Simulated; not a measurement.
**C₂H₄AlNO: a few dozen steps of dynamics**

What does C₂H₄AlNO do in its first 25 fs with a Langevin thermostat, with the temperature set to 1000 K?

Program: an electronic-structure code, Gaussian basis. Level of theory: PBE/6-31G* with D4 dispersion. These are calculated values, not measurements.

### Step 1. The relaxed structure

The structure was relaxed beforehand with PBE0-D4 in a triple-zeta def2 set.

9 atoms, charge 0, spin multiplicity 1.

Atoms are counted from 1 here; the program's logs count them from 0.

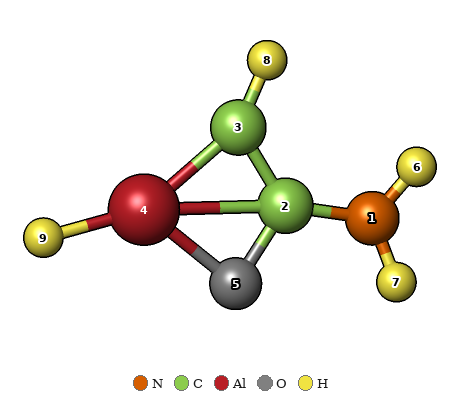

The geometry (nitrogen orange, carbon green, aluminium red, oxygen grey, hydrogen yellow); atoms are numbered from 1 in the order of the file.

### Step 2. The run

in.yaml reads:

```yaml
crystal:
  periodic: [false, false, false]
  atoms:
    - {symbol: N, position_ang: [0.821381, 0.470685, -1.369378]}
    - {symbol: C, position_ang: [0.203606, 0.092423, -0.231079]}
    - {symbol: C, position_ang: [-0.923199, -0.674361, -0.027146]}
    - {symbol: Al, position_ang: [-0.486812, -0.377642, 1.754004]}
    - {symbol: O, position_ang: [0.820179, 0.518194, 0.907450]}
    - {symbol: H, position_ang: [0.349497, 0.351670, -2.246224]}
    - {symbol: H, position_ang: [1.528410, 1.180944, -1.300204]}
    - {symbol: H, position_ang: [-1.527967, -1.094024, -0.814200]}
    - {symbol: H, position_ang: [-0.696593, -0.514191, 3.309677]}
basis:
  gaussian: {orbitals: "6-31G*"}
hamiltonian: {xc: {name: PBE}, dispersion: d4}
md: {timestep: 0.5 fs, n_steps: 50, ensemble: nvt_langevin, temperature: 1000, initial_velocities: maxwell_boltzmann, friction: 0.01, seed: 709}
```

Run with:

```console
dft run in.yaml --threads 2 --pin off --events-out ev --progress --plain --max-ram 4352MiB
```

Log (excerpt; [...] marks lines left out):

```text
Functional definition: PBE
  name "PBE"
  cite "Perdew, Burke & Ernzerhof, Phys. Rev. Lett. 77, 3865 (1996) doi:10.1103/PhysRevLett.77.3865"
  parent pbe
[...]
1021 factors; their error is unknown
[...]
mean field -12261.98932132 eV, -450.6197960837 hartree, gradient 2.7e-5 eV, S^2 0.000000; 0 other end points of the search recorded, 0 dependent functions left out
[...]
reference -12261.98936354 eV, -450.6197976353 hartree; 22, 22 occupied and 65, 65 virtual orbitals, 1021 factors
md step     0: t =     0.00 fs  T =   888.9 K  F+E_penalty+E_count = -12262.17085366 eV  E_kin = 1.034080 eV  (28 SCF iters)
[...]
md step    12: t =     6.00 fs  T =   513.8 K  F+E_penalty+E_count = -12261.68192879 eV  E_kin = 0.597761 eV  (33 SCF iters, 3 dispersion substeps)
[...]
md step    24: t =    12.00 fs  T =   495.0 K  F+E_penalty+E_count = -12261.64297311 eV  E_kin = 0.575859 eV  (33 SCF iters, 3 dispersion substeps)
[...]
md step    36: t =    18.00 fs  T =   436.5 K  F+E_penalty+E_count = -12261.50944209 eV  E_kin = 0.507767 eV  (30 SCF iters, 3 dispersion substeps)
[...]
md step    48: t =    24.00 fs  T =   601.3 K  F+E_penalty+E_count = -12261.60125516 eV  E_kin = 0.699486 eV  (31 SCF iters, 3 dispersion substeps)
[...]
md step    49: t =    24.50 fs  T =   683.0 K  F+E_penalty+E_count = -12261.66108952 eV  E_kin = 0.794574 eV  (32 SCF iters, 3 dispersion substeps)
[...]
md step    50: t =    25.00 fs  T =   689.1 K  F+E_penalty+E_count = -12261.68115739 eV  E_kin = 0.801641 eV  (30 SCF iters, 3 dispersion substeps)
Total energy: -12261.68119835 eV, -450.6084727733 hartree
Atom 0 at     0.862350     0.681072    -1.428428 Å, force    -1.101154    -0.477398     1.737623 eV/Å
Atom 1 at     0.231765     0.078517    -0.257502 Å, force     1.442414     1.008403    -0.094520 eV/Å
Atom 2 at    -0.877871    -0.710347    -0.161314 Å, force    -0.400571    -0.442922     1.313172 eV/Å
Atom 3 at    -0.591648    -0.500680     1.779724 Å, force     1.116192     0.498759    -1.167996 eV/Å
Atom 4 at     0.878574     0.449518     0.963609 Å, force    -1.767478    -0.903180    -1.003323 eV/Å
Atom 5 at     0.283969     0.537073    -2.275485 Å, force     0.090347     0.090289     0.445685 eV/Å
Atom 6 at     0.809444     1.666831    -1.133823 Å, force     0.588620     0.199979    -0.625289 eV/Å
Atom 7 at    -1.544004    -1.041347    -0.958593 Å, force     0.122405     0.053928    -0.028415 eV/Å
Atom 8 at    -0.783638    -0.569362     3.409127 Å, force    -0.090776    -0.027860    -0.576937 eV/Å
Dipole moment:    -0.513858     0.089644    -0.085489 e Å
```

Run time: 81 s. Hardware: 2 threads of Arm Neoverse V1, shared host.

### Step 3. Frames and traces

Every 4 steps, with energies from the start:

```tsv
time (fs)	T (K)	potential (meV)	N1–H6 (Å)
0.0	889	0.0	1.003
2.0	544	297.3	1.084
4.0	563	378.9	1.073
6.0	514	488.9	0.987
8.0	464	546.1	0.947
10.0	780	264.3	1.029
12.0	495	527.9	1.111
14.0	570	427.8	1.084
16.0	523	507.2	0.963
18.0	436	661.4	0.946
20.0	539	508.5	1.074
22.0	371	768.0	1.138
24.0	601	569.6	1.088
```

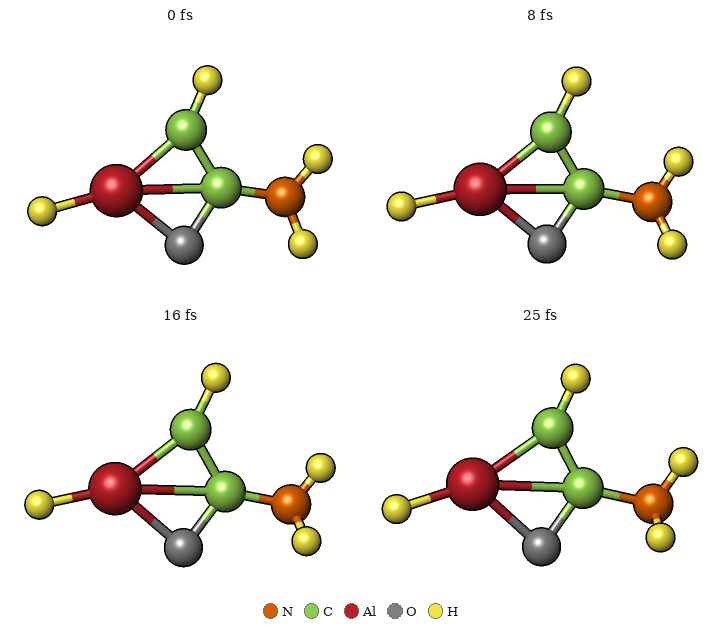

Four frames; sticks are those of the first frame.

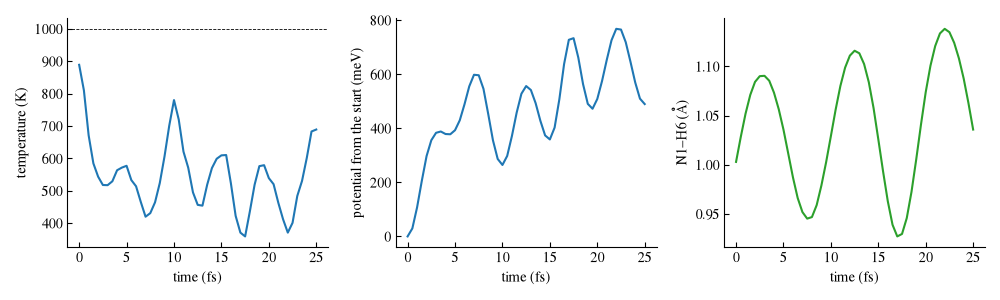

Temperature (the set value dashed), potential energy and the bond that swings most.

Positions (Å) and forces (eV/Å) at 25.0 fs:

```xyz
9

N     0.862    0.681   -1.428   -1.101   -0.477    1.738
C     0.232    0.079   -0.258    1.442    1.008   -0.095
C    -0.878   -0.710   -0.161   -0.401   -0.443    1.313
Al   -0.592   -0.501    1.780    1.116    0.499   -1.168
O     0.879    0.450    0.964   -1.767   -0.903   -1.003
H     0.284    0.537   -2.275    0.090    0.090    0.446
H     0.809    1.667   -1.134    0.589    0.200   -0.625
H    -1.544   -1.041   -0.959    0.122    0.054   -0.028
H    -0.784   -0.569    3.409   -0.091   -0.028   -0.577
```

### Step 4. Summary of results

| quantity | value |
| --- | --- |
| length | 50 steps of 0.5 fs |
| temperature, first and last frame | 889, 689 K |
| temperature, second half | mean 511 K, from 359 to 689 K |
| swing of the potential | 768 meV |
| range of N1–H6 | 0.927 to 1.138 Å |

**Reading.** The temperature starts at 889 K and ranges from 359 to 889 K; in so small a system it swings widely. The first value differs from the one set because the log counts other degrees of freedom than the draw of velocities did. N1–H6 swings most, by 0.21 Å; no bond breaks. A run of 25 fs gives no averages.
